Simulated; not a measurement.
# I_F in LiF (Fm-3m), charge −1, part 2 of 3

One charge state (−1) of a substitutional impurity in LiF (Fm-3m), run in a cell of 54 host atoms with 1 F taken out and 1 I put in.

Plane-wave PAW DFT, PBEsol and HSE06; relaxation and single points of a defect supercell at fixed charge in a uniform background.

So far: The starting structure; Geometry, PBEsol.

## (3) Geometry, HSE06

Level of this step: plane-wave PAW DFT, HSE06; relaxation of all atoms of a supercell at fixed charge in a uniform background; PAW set soft_1.

A change of functional changes the forces, most of all where a carrier localises, so the structure is relaxed again under HSE06.

The sampling is now the zone centre alone.

The input, qm1_M1.hrelax/input.yaml:

```yaml
crystal:
  checkpoint: "../qm1_M1.relax.run"
  host: checkpoint
total_charge: -1
basis:
  ecutwfc: 420
  xc_grid: 2
hamiltonian:
  xc: hse06
  pseudopotentials: { kind: paw, paw: { folder: soft_1 } }
kpoints:
  mp_grid: { grid: [1, 1, 1] }
magnetization:
  spin_polarized: true
  initial_magnetization: 1
  spin_locking: { lock_magnetization: hard }
scf:
  occupations: { method: fixed }
  max_iter: 60
output:
  forces: true
  charged_corrections:
    epsilon: 2.09
    static_epsilon: 9.46
    defect_position: [0.5, 0.5, 0.5]
relax:
  f_tol: 0.03
  max_steps: 40
  escape_saddle: false
checkpoint:
  read: "../qm1_M1.relax.run"
  write: "../qm1_M1.hrelax.run"
  compress: false
  write_wavefunctions: true
  write_every: 100000
```

Launch:

```console
$ dft run input.yaml --threads 4 --pin off --max-ram 14131MiB --backend cpu --events-out ev --progress --plain --runs-dir out
```

Numbers of over 12 decimals in the logs are rounded to 6 here.

Output:

```text
[...]
Warning: checkpoint.read: hamiltonian.xc differs: saved pbesol, current hse06; the SCF iterates under this deck's functional from the saved state
crystal.checkpoint: the structure is that of <dir>, a `relax` run, at its step 6: its result, under pbesol at a charge of -1 e; 54 atoms read, 0 with a starting moment; this deck's functional is hse06; crystal.structure_sha256 for this input is
exact exchange: scf.exx.singularity resolves to wigner_seitz, which cuts the screened interaction at the faces of the exchange supercell's Wigner-Seitz cell, so that each pair interacts once, at the shortest of its separations (the periodic images that this [...]
[...]
davidson cushion auto → on  (no smearing: the cushion is to keep the highest requested band from converging to the state above it; pin scf.eigensolver.cushion to override)
Crystal: 54 atoms, lattice volume = 434.138 Å³
Basis set: ecut = 420 eV, 8441 PW (Γ), exchange–correlation on 120×120×120 points (8 copies of the dense FFT grid, shifted against one another)
Bands: 195, of which v1, the nominal top of the filled ones, is band 141 counted from 1 (140 counted from 0)
Symmetry: 1 space group operations
[...]
k-points: 1
[...]
Starting moments: Σ|m| = 1 μB on 54 of 54 sites; this step starts from the density that it was given
[...]
iter 1 solved again at ethr=2.17e-4 eV; its pass at ethr=1.00e-1 eV (dr2=6.08e-1 eV) is discarded
[...]
SCF iter   7: F=-34122.545197 eV  HF=-34122.545197 eV  |F-HF|=6.86e-8  |Δ(HF+E_count)|=   1.98e-6  Δρ=3.05e-6 (↑2.94e-6 ↓3.05e-6)  dr2=4.92e-8  dr2_m=9.83e-9  M=1.000 μB ∫|m|=1.026 μB  ethr=4.79e-10  ⟨swp⟩=4.0  Hψ=1162  notcnv=0
SCF 1 converged in 7 iterations: F = -34122.545197 eV  dr2 = 4.92e-8
[...]
Exchange kernel: α = 0.2500, screened, ω = 0.2079 Å⁻¹, Wigner–Seitz truncation, v(0) = 756.1773 eV·Å³, q-mesh 1×1×1, nearest image of the exchange supercell L = 8.50 Å, pair-density grid 36×36×36, without the augmentation charges, whose exchange is taken in [...]
Frozen-core exchange: fock
[...]
SCF iter   7: F=-34126.162250 eV  HF=-34126.162250 eV  |F-HF|=5.78e-8  |Δ(HF+E_count)|=   8.85e-6  Δρ=4.80e-6 (↑4.80e-6 ↓3.56e-6)  dr2=2.68e-7  dr2_m=3.35e-9  M=1.000 μB ∫|m|=1.029 μB  ethr=1.58e-8  ⟨swp⟩=4.0  Hψ=1101  notcnv=0
SCF 2 stopped early in 7 iterations: F = -34126.162250 eV  dr2 = 2.68e-7
  Residual-converged pass: ⟨swp⟩=3.0  Hψ=895  notcnv=0  max |occ|·‖R‖ = 5.8e-6 eV (tolerance 6.7e-6 eV)  dr2=2.63e-7  dr2_m=3.34e-9  dr2_onsite=1.85e-8  max |Δocc| = 0.0e0
hybrid outer 1: dexx = +6.135e-2 eV, tail = 1.31e-4 eV
SCF iter   1: F=—  HF=-34126.163966 eV  |F-HF|=—  |Δ(HF+E_count)|=         —  Δρ=1.99e-5 (↑1.99e-5 ↓1.97e-5)  dr2=2.56e-6  dr2_m=7.08e-10  M=1.000 μB ∫|m|=1.029 μB  β_m=0.30  ethr=2.33e-7  ⟨swp⟩=3.0  Hψ=989  notcnv=0
[...]
SCF iter   4: F=-34126.163967 eV  HF=-34126.163967 eV  |F-HF|=3.84e-8  |Δ(HF+E_count)|=   2.38e-7  Δρ=2.93e-6 (↑2.82e-6 ↓2.93e-6)  dr2=5.22e-8  dr2_m=2.07e-11  M=1.000 μB ∫|m|=1.030 μB  ethr=1.93e-10  ⟨swp⟩=5.0  Hψ=879  notcnv=0
SCF 3 converged in 4 iterations: F = -34126.163967 eV  dr2 = 5.22e-8
[...]
hybrid outer 2: dexx = +1.015e-6 eV, tail = 1.45e-7 eV, Δε = 3.09e-3 eV (about 1.18e-4 eV left of the loop's levels), ΔF = 6.58e-4 eV/Å (tail 2.97e-4)
WARN: the filled states extend beyond the cell (their overlap across the Brillouin zone is 0.081, against 0 in a metal and nearly 1 for localised states). With one k-point a hybrid's gap, moments and forces can then be wrong. [...]
this state was not tested for a lower state beside it, because the functional holds exact exchange (a hybrid, or Hartree-Fock), whose exchange loop this test does not read (fock_operator); [...]
relax step   1: F+E_penalty+E_count = -34126.16396775 eV  Δ(F+E_penalty+E_count) = +0.000e0 eV  max|allowed force component| = 6.712e-2 eV/Å  Δτ_max = 0.0000 Å  (18 SCF iters, accepted)
[...]
relax step   2: F+E_penalty+E_count = -34126.16618881 eV  Δ(F+E_penalty+E_count) = -2.221e-3 eV  max|allowed force component| = 4.318e-2 eV/Å  Δτ_max = 0.0026 Å  (7 SCF iters, accepted)
[...]
relax step   3: F+E_penalty+E_count = -34126.17914398 eV  Δ(F+E_penalty+E_count) = -1.296e-2 eV  max|allowed force component| = 1.078e-2 eV/Å  Δτ_max = 0.0627 Å  (11 SCF iters, accepted)
hybrid SCF converged: 3 outer / 11 inner (+0 warm-up), last move |dexx| = 3.49e-9 eV, tail = 4.53e-8 eV
Magnetization: 1.0000 μB (141.0000 up, 140.0000 down)
Absolute magnetization: 1.0335 μB (∫|ρ↑−ρ↓|, with the PAW one-centre terms)
[...]
Per-site moments (μB) at R_I (Å): [(0.00527002, 0.798244), (0.00369896, 0.811862), (0.00568196, 0.782872), [... 51 left out ...]
Free energy (F): -34126.179144 eV
[...]
Internal energy: -34126.179144 eV  (E = F + TS)
E sigma→0 (E₀):  -34126.179144 eV
Fermi energy:    11.376045 (↑ 11.376045, ↓ 3.436806) eV
[...]
--- Forces (eV/Å), atoms counted from 1 ---
  atom   1  Li     0.00003208     0.00004532    -0.00000283
  atom   2  F      0.00139096    -0.00204031     0.00415510
  [... 13 atoms left out ...]
  atom  16  F      0.00859092    -0.00684245     0.00058306
  [... 11 atoms left out ...]
  atom  28  I     -0.00177218     0.00029868    -0.00202131
  atom  29  Li    -0.00229934    -0.00177398    -0.00826788
  [... 2 atoms left out ...]
  atom  32  F      0.00252449    -0.00648499     0.00881750
  atom  33  Li     0.00300144    -0.00995602     0.00290822
  [... 1 atom left out ...]
  atom  35  Li     0.01056715     0.00374136    -0.00308866
  [... 8 atoms left out ...]
  atom  44  F     -0.00644751    -0.00050097     0.00896180
  atom  45  Li    -0.00903418    -0.00321258     0.00229224
  [... 1 atom left out ...]
  atom  47  Li    -0.00332983     0.00892942    -0.00317220
  [... 3 atoms left out ...]
  atom  51  Li     0.00249949     0.00226288     0.01077573
  [... 3 atoms left out ...]
  max |Σ_I F_I| component: 2.06e-6 eV/Å
--- Charged-cell corrections in eV (Makov–Payne, q = -1.000 e, ε = 9.460) ---
[...]
E_corr1          = +0.290309  (monopole, q²α_M/2εL)
[...]
--- Band table (eV) ---
[...]
guard bands above this table: 18 of the run's 195 bands. The solve was not asked for them (output.publish_guard_bands: true or output.eigenvalues: true publishes all)
--- Relaxed structure (3 steps of the walk, 3 accepted, 0 SCFs on fresh bases) ---
  F+E_penalty+E_count = -34126.17914398 eV   max|allowed force component| = 1.078e-2 eV/Å
  atoms:
    - { symbol: Li, position: [7.944719589786569e-5, -0.000221, 0.000311] }
    - { symbol: F, position: [0.166629, 0.168119, 0.165480] }
    [... 13 atoms left out ...]
    - { symbol: F, position: [0.152740, 0.848493, 0.493577] }
    [... 11 atoms left out ...]
    - { symbol: I, position: [0.500084, 0.499634, 0.500211] }
    - { symbol: Li, position: [0.304544, 0.304009, 0.667614] }
    [... 2 atoms left out ...]
    - { symbol: F, position: [0.492111, 0.850133, 0.154107] }
    - { symbol: Li, position: [0.304706, 0.723459, 0.304398] }
    [... 1 atom left out ...]
    - { symbol: Li, position: [0.304756, 0.667756, 0.723395] }
    [... 8 atoms left out ...]
    - { symbol: F, position: [0.847521, 0.494378, 0.151476] }
    - { symbol: Li, position: [0.695626, 0.332356, 0.276352] }
    [... 1 atom left out ...]
    - { symbol: Li, position: [0.695463, 0.276449, 0.696109] }
    [... 3 atoms left out ...]
    - { symbol: Li, position: [0.695362, 0.695597, 0.332715] }
    [... 3 atoms left out ...]
```

The job ended after 2.8 min (4 threads of Arm Neoverse V1, shared host; peak memory 1.3 GiB; 11 min of CPU time).

Relaxation path:

| step | energy less that of the first step (eV) | largest force component (eV/Å) |
| --- | --- | --- |
| 1 | 0.0000 | 0.0671 |
| 2 | -0.0022 | 0.0432 |
| 3 | -0.0152 | 0.0108 |

The atoms that moved most (Å):

| atom | dx | dy | dz | length |
| --- | --- | --- | --- | --- |
| Li33 | 0.047 | -0.002 | 0.045 | 0.065 |
| Li47 | -0.047 | 0.002 | -0.045 | 0.065 |
| Li45 | -0.002 | -0.043 | 0.045 | 0.063 |
| Li35 | 0.002 | 0.043 | -0.045 | 0.062 |
| Li29 | -0.037 | -0.036 | -0.003 | 0.052 |
| Li51 | 0.036 | 0.036 | 0.003 | 0.051 |
| F26 | -0.019 | 0.006 | 0.009 | 0.022 |
| F30 | 0.019 | -0.006 | -0.009 | 0.022 |

The largest force component ends at 0.0108 eV/Å, within the tolerance of 0.03 eV/Å. The energy fell by 0.02 eV.

Neighbours of I28 at the end:

```csv
atom,distance (Å)
Li45,2.363
Li29,2.363
Li47,2.363
Li33,2.363
Li35,2.363
Li51,2.363
F40,2.958
F12,2.958
F10,2.959
F44,2.959
F46,2.959
F16,2.959
F22,2.960
F26,2.960
F24,2.960
F30,2.961
```

## (4) Levels and charges at this geometry

This run also reports how far each state near the gap is spread, and the spin density at the nuclei.

The input, qm1_M1.hyb/input.yaml:

```yaml
crystal:
  checkpoint: "../qm1_M1.hrelax.run"
  host: checkpoint
total_charge: -1
basis:
  ecutwfc: 420
  xc_grid: 2
hamiltonian:
  xc: hse06
  pseudopotentials: { kind: paw, paw: { folder: soft_1 } }
kpoints:
  mp_grid: { grid: [1, 1, 1] }
magnetization:
  spin_polarized: true
  initial_magnetization: 1
  spin_locking: { lock_magnetization: hard }
scf:
  occupations: { method: fermi_dirac, width: 0.01 }
  max_iter: 60
output:
  forces: true
  charged_corrections:
    epsilon: 2.09
    static_epsilon: 9.46
    defect_position: [0.5, 0.5, 0.5]
  eigenvalues: true
  eigenstates: { localisation: true }
  populations: true
  efg: {}
  write_density: true
  write_potential: true
  volumetric_format: npy
checkpoint:
  read: "../qm1_M1.hrelax.run"
  write: "../qm1_M1.hyb.run"
  compress: false
  write_wavefunctions: false
  write_every: 100000
```

Output:

```text
[...]
Warning: checkpoint.read: where the exact-exchange loop starts from the saved orbitals it accepts no state on its first cycle, because this run fills its levels by another recipe than the state's run did (scf.occupations, or the total moment that [...]
[...]
I: output.efg is read without spin–orbit coupling, which moves field gradients at and beside such atoms by some per cent and up to a factor of two; PAW files take it under magnetization.noncollinear and magnetization.spin_orbit
[...]
Crystal: 54 atoms, lattice volume = 434.138 Å³
Basis set: ecut = 420 eV, 8441 PW (Γ), exchange–correlation on 120×120×120 points (8 copies of the dense FFT grid, shifted against one another)
Bands: 195, of which v1, the nominal top of the filled ones, is band 141 counted from 1 (140 counted from 0)
Symmetry: 1 space group operations
[...]
k-points: 1
[...]
--- Charged-cell corrections in eV (Makov–Payne, q = -1.000 e, ε = 2.090 of the electrons, 9.460 with the ions) ---
[...]
E_corr1          = +1.314032  (monopole, q²α_M/2εL)
  F Makov-Payne    = n/a  (the rows are of the electrons' constant alone; dft place-levels tells what screens the charge)
[...]
--- Band table (eV) ---
[...]
--- Löwdin populations: 54 sites ---
  site symbol       q [e]    m [muB]
     0     Li      2.2532     0.0442
     1      F      7.7507     0.0092
  [... 13 atoms left out ...]
    15      F      7.7567     0.0075
  [... 11 atoms left out ...]
    27      I     17.4690     0.0203
    28     Li      2.2570     0.0181
  [... 2 atoms left out ...]
    31      F      7.7566     0.0075
    32     Li      2.2570     0.0181
  [... 1 atom left out ...]
    34     Li      2.2569     0.0180
  [... 8 atoms left out ...]
    43      F      7.7568     0.0076
    44     Li      2.2570     0.0181
  [... 1 atom left out ...]
    46     Li      2.2569     0.0180
  [... 3 atoms left out ...]
    50     Li      2.2570     0.0181
  [... 3 atoms left out ...]
  spilling = 0.004983 (of n_electrons = 281.000000)
[key lines of the parts left out:]
Magnetization: 1.0000 μB (141.0000 up, 140.0000 down)
Free energy (F): -34126.179144 eV
Fermi energy:    11.651064 (↑ 11.971977, ↓ 7.683661) eV
```

Wall time 70 s (4 threads); peak memory 1.3 GiB; 4.4 min of CPU time.

From eigenstates.tsv, first k-point; energies on the run's zero. The participation number counts the atoms that a state is spread over, of 54; bands count from 0.

```
spin  band  energy (eV)  occupation  participation  largest share on  share
down   134        0.075        1.00           18.2               F48   0.10
down   135        0.075        1.00           18.5                F4   0.09
down   136        0.082        1.00           23.5               F24   0.06
down   137        3.424        1.00            3.4               I28   0.52
down   138        3.425        1.00            3.4               I28   0.52
down   139        3.437        1.00            3.4               I28   0.52
down   140       11.926        0.00           52.5                F6   0.02
down   141       12.706        0.00           30.1               I28   0.08
down   142       12.706        0.00           30.2               I28   0.08
down   143       12.801        0.00           35.0               I28   0.08
down   144       13.315        0.00           40.5               F50   0.04
  up   135        0.068        1.00           18.5                F4   0.09
  up   136        0.075        1.00           23.5               F24   0.06
  up   137        3.417        1.00            3.4               I28   0.52
  up   138        3.418        1.00            3.4               I28   0.52
  up   139        3.430        1.00            3.4               I28   0.52
  up   140       11.376        1.00           52.1                F6   0.02
  up   141       12.574        0.00           31.3               I28   0.08
  up   142       12.575        0.00           31.3               I28   0.08
  up   143       12.670        0.00           36.3               I28   0.07
  up   144       13.099        0.00           40.0               F50   0.05
  up   145       13.100        0.00           40.7              Li31   0.04
```

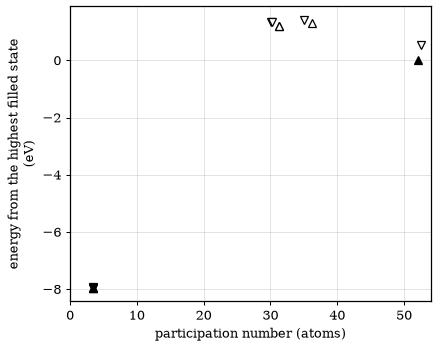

States next to the filling edge at the first k-point: energy against spread. Filled marks are occupied, open marks empty; triangles up and down are the spins.

Under HSE06 at the zone centre alone, the highest filled state is spin up, spread over 52 of 54 atoms, and the lowest empty one, 0.55 eV above it, is spin down, spread over 53 of 54 atoms.

Löwdin populations of the atoms near the centre, and their excess over far atoms of the same element, which can also hold differences between inequivalent host sites (the log counts sites from 0):

| atom | distance from the centre (Å) | electrons | excess |
| --- | --- | --- | --- |
| I28 | 0.00 | 17.469 | - |
| Li33 | 2.36 | 2.257 | 0.016 |
| Li51 | 2.36 | 2.257 | 0.016 |
| Li35 | 2.36 | 2.257 | 0.016 |
| Li45 | 2.36 | 2.257 | 0.016 |
| Li29 | 2.36 | 2.257 | 0.016 |
| Li47 | 2.37 | 2.257 | 0.016 |
| F16 | 2.96 | 7.757 | 0.006 |

The largest moments in the atoms' spheres: Li9 0.01, Li17 0.01, I28 0.01, Li7 0.01, Li3 0.01, Li15 0.01 μB.

Isotropic hyperfine couplings from the contact spin densities (Fermi contact term with core polarisation, no dipolar part), the largest:

```csv
atom,isotope,distance from the centre (Å),contact spin density (e/Å³),A (MHz)
F38,19F,4.07,1.38,860.1
F14,19F,4.07,1.38,859.8
F6,19F,4.08,1.38,859.6
F50,19F,4.07,1.38,859.4
F18,19F,4.07,1.38,857.3
F42,19F,4.08,1.38,857.3
F2,19F,4.90,1.06,661.7
F52,19F,4.90,1.06,661.3
F48,19F,4.90,1.06,660.7
F8,19F,4.90,1.06,660.4
```

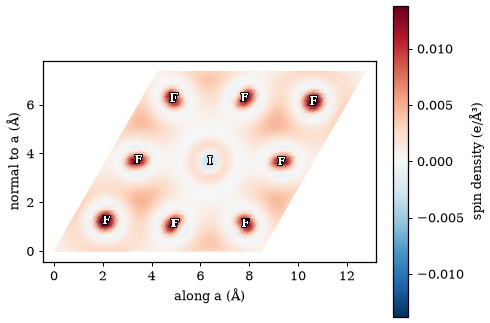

Spin density in the ac plane at fractional y = 0.500, through the centre, with atoms of F and I within 0.45 Å of it.

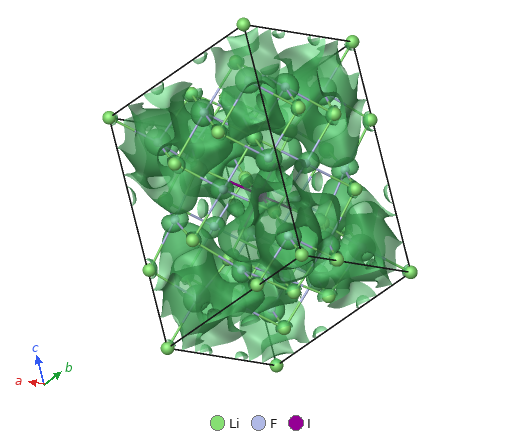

Surface of spin density = 0.0036 e/Å³, which holds about 50 % of the integral of its size. Bonds to atoms that aren't drawn are left out.

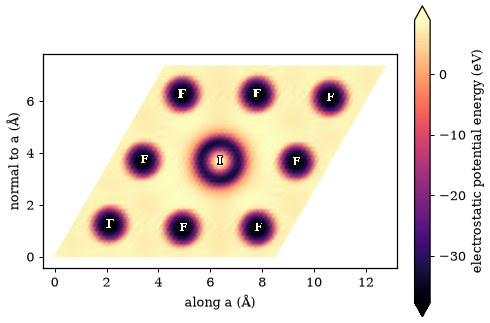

Electrostatic potential energy in the ac plane at fractional y = 0.500, through the centre, with atoms of F and I within 0.45 Å of it. With pseudopotentials it is smooth inside the atoms' cores, unlike the true potential.

(Part 2 of 3 ends here.)

[Logs are printed without paths, hosts, clocks, repeated set-up lines and the standing remarks that a program may print on its own settings, such as how far it seeks lower states.]

[Hosts, paths, dates, database ids (printed as entryN), source tags and the programs' standing remarks are cut or masked in the printed files.]

[A defect's name tells the site on which it was built; relaxed atoms can leave that site.]

[For some hosts the program warned that the k-mesh of the response run may be too coarse for force constants and the static dielectric constant; such warnings are not shown here.]
